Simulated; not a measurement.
# ZrH4 (triplet): trial inputs and their diagnosis at a displaced geometry (v2)

3 inputs are run for ZrH4 (triplet) as typed; the log has to tell whether the result can be used and what must change.

Method: the settings change from run to run; program: unnamed code, Gaussian basis.

38 further runs of the same task are left out: 18 for a known fault of the program, 6 that didn't finish, 14 set aside as unsound or not needed. Runs told in other sessions of the task aren't counted.

## Step 1: The system

The geometry is a PBE0/def2-TZVP stationary point (not a proven minimum) with its atoms shifted at random (size 0.100 Å). No spin-orbit coupling is included. Elements past krypton take def2 core potentials.

5 atoms, charge 0, spin multiplicity 3.

Atoms are counted from 1 here; the program's logs count them from 0.

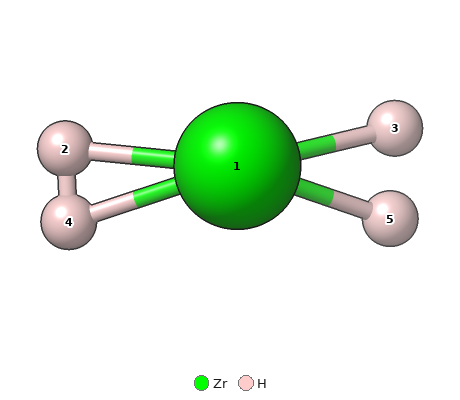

The geometry (zirconium green, hydrogen pink); atoms are numbered from 1 in the order of the file.

## Step 2: Attempt 1

in.yaml

```yaml
crystal:
  periodic: [false, false, false]
  atoms:
    - {symbol: Zr, position_ang: [0.003878, 0.030945, 0.000472]}
    - {symbol: H, position_ang: [0.301568, -0.643432, -1.740095]}
    - {symbol: H, position_ang: [0.378188, -0.675856, 1.756047]}
    - {symbol: H, position_ang: [-0.463831, -0.731126, -1.730061]}
    - {symbol: H, position_ang: [-0.566890, -0.750259, 1.671378]}
basis:
  gaussian: {orbitals: def2-SVP}
magnetization: {spin_polarized: false, initial_magnetization: 2}
correlation: {active_space: {window: {electrons: 40, orbitals: 30}}}
```

Launch:

```
dft run in.yaml --threads 1 --pin off --events-out ev --progress --plain --max-ram 2393MiB
```

Standard output:

```text
Functional definition: HF
  name "HF"
  cite "Fock, Z. Phys. 61, 126 (1930) doi:10.1007/BF01340294"
  parent pbe
  exchange = exact_x
  correlation = 0
540 factors; integrals over basis functions are off by at most 9.1e-4 eV
mean field evaluation 1: about -1321.5011 eV, gradient 1.2e1 eV
mean field evaluation 2: about -1321.5069 eV, gradient 1.2e1 eV
mean field evaluation 4: about -1322.6292 eV, gradient 1.9e0 eV
mean field evaluation 8: about -1322.7298 eV, gradient 3.1e-1 eV
mean field evaluation 16: about -1322.8411 eV, gradient 1.2e0 eV
mean field evaluation 32: about -1323.1051 eV, gradient 5.8e-1 eV
mean field evaluation 64: about -1323.1236 eV, gradient 7.1e-1 eV
mean field evaluation 96: about -1323.1819 eV, gradient 1.2e-1 eV
mean field evaluation 128: about -1323.1828 eV, gradient 1.1e-1 eV
mean field -1323.18297169 eV, -48.6260773239 hartree, gradient 3.3e-6 eV, S^2 2.000000; 15 other end points of the search recorded, 0 dependent functions left out
reference -1323.18297169 eV, -48.6260773239 hartree; 9, 7 occupied and 42, 44 virtual orbitals, 540 factors
Error: 40 electrons in 30 orbitals form no window around the highest filled level of the reference
```

Wall time 1.9 s (1 thread of Arm Neoverse V1, shared host).

**Diagnosis.** The run stopped with an error. The active window can't be built from these electrons and orbitals. To mend it, choose counts that fit the spin, the electrons and the basis.

## Step 3: Attempt 2

in.yaml

```yaml
crystal:
  periodic: [false, false, false]
  atoms:
    - {symbol: Zr, position_ang: [0.003878, 0.030945, 0.000472]}
    - {symbol: H, position_ang: [0.301568, -0.643432, -1.740095]}
    - {symbol: H, position_ang: [0.378188, -0.675856, 1.756047]}
    - {symbol: H, position_ang: [-0.463831, -0.731126, -1.730061]}
    - {symbol: H, position_ang: [-0.566890, -0.750259, 1.671378]}
basis:
  gaussian: {orbitals: def2-SVP}
magnetization: {spin_polarized: false, initial_magnetization: 2}
correlation: {active_space: {window: {electrons: 40, orbitals: 30}}}
scf: {lower_state_search: off}
```

Same command.

Standard output:

```text
Functional definition: HF
  name "HF"
  cite "Fock, Z. Phys. 61, 126 (1930) doi:10.1007/BF01340294"
  parent pbe
  exchange = exact_x
  correlation = 0
these checks for a lower state are left out or cut short: stability, starts, cluster_reference, orbital_swaps, neighbouring_geometries, increment
540 factors; integrals over basis functions are off by at most 9.1e-4 eV
mean field evaluation 1: about -1321.5011 eV, gradient 1.2e1 eV
mean field evaluation 2: about -1321.5069 eV, gradient 1.2e1 eV
mean field evaluation 4: about -1322.6292 eV, gradient 1.9e0 eV
mean field evaluation 8: about -1322.7298 eV, gradient 3.1e-1 eV
mean field evaluation 16: about -1322.8411 eV, gradient 1.2e0 eV
mean field -1323.18297169 eV, -48.6260773239 hartree, gradient 3.3e-6 eV, S^2 2.000000; 0 other end points of the search recorded, 0 dependent functions left out
reference -1323.18297169 eV, -48.6260773239 hartree; 9, 7 occupied and 42, 44 virtual orbitals, 540 factors
Error: 40 electrons in 30 orbitals form no window around the highest filled level of the reference
```

It took 0.51 s on 1 thread of Arm Neoverse V1, shared host.

**Diagnosis.** The run stopped with an error. The active window can't be built from these electrons and orbitals. To mend it, choose counts that fit the spin, the electrons and the basis.

## Step 4: Attempt 3

in.yaml

```yaml
crystal:
  periodic: [false, false, false]
  atoms:
    - {symbol: Zr, position_ang: [0.003878, 0.030945, 0.000472]}
    - {symbol: H, position_ang: [0.301568, -0.643432, -1.740095]}
    - {symbol: H, position_ang: [0.378188, -0.675856, 1.756047]}
    - {symbol: H, position_ang: [-0.463831, -0.731126, -1.730061]}
    - {symbol: H, position_ang: [-0.566890, -0.750259, 1.671378]}
basis:
  gaussian: {orbitals: def2-SVP, fitting: {mean_field: def2-universal-jkfit}}
magnetization: {spin_polarized: false, initial_magnetization: 2}
correlation: {method: fic_mrcisd_q, electrons: valence, active_space: {window: {electrons: 40, orbitals: 30}}}
```

Launched as before.

Standard output:

```text
Functional definition: HF
  name "HF"
  cite "Fock, Z. Phys. 61, 126 (1930) doi:10.1007/BF01340294"
  parent pbe
  exchange = exact_x
  correlation = 0
327 factors; integrals over basis functions are off by at most 3.0e-1 eV
mean field evaluation 1: about -1321.5060 eV, gradient 1.2e1 eV
mean field evaluation 2: about -1322.4092 eV, gradient 8.2e0 eV
mean field evaluation 4: about -1322.6931 eV, gradient 1.2e0 eV
mean field evaluation 8: about -1322.7372 eV, gradient 1.3e-1 eV
mean field evaluation 16: about -1323.1831 eV, gradient 3.3e-2 eV
mean field evaluation 32: about -1323.0795 eV, gradient 2.1e0 eV
mean field evaluation 64: about -1322.7788 eV, gradient 1.5e0 eV
mean field evaluation 96: about -1322.7305 eV, gradient 2.9e-6 eV
mean field -1323.18311638 eV, -48.6260826414 hartree, gradient 2.5e-6 eV, S^2 2.000000; 15 other end points of the search recorded, 0 dependent functions left out
reference -1323.18311638 eV, -48.6260826414 hartree; 9, 7 occupied and 42, 44 virtual orbitals, 327 factors
Error: 40 electrons in 30 orbitals form no window around the highest filled level of the reference
```

Wall time 1.7 s (1 thread of Arm Neoverse V1, shared host).

What is wrong: The run stopped with an error. The active window can't be built from these electrons and orbitals. Fix: choose counts that fit the spin, the electrons and the basis.

## Step 5: Summary

| attempt | level | ended | cause | time |
| --- | --- | --- | --- | --- |
| 1 | CASSCF(40,30)/def2-SVP | stopped by an error | the active window can't be built from these electrons and orbitals | 1.9 s |
| 2 | CASSCF(40,30)/def2-SVP | stopped by an error | the active window can't be built from these electrons and orbitals | 0.51 s |
| 3 | MRCISD+Q(40,30)/def2-SVP | stopped by an error | the active window can't be built from these electrons and orbitals | 1.7 s |

3 stopped by an error.
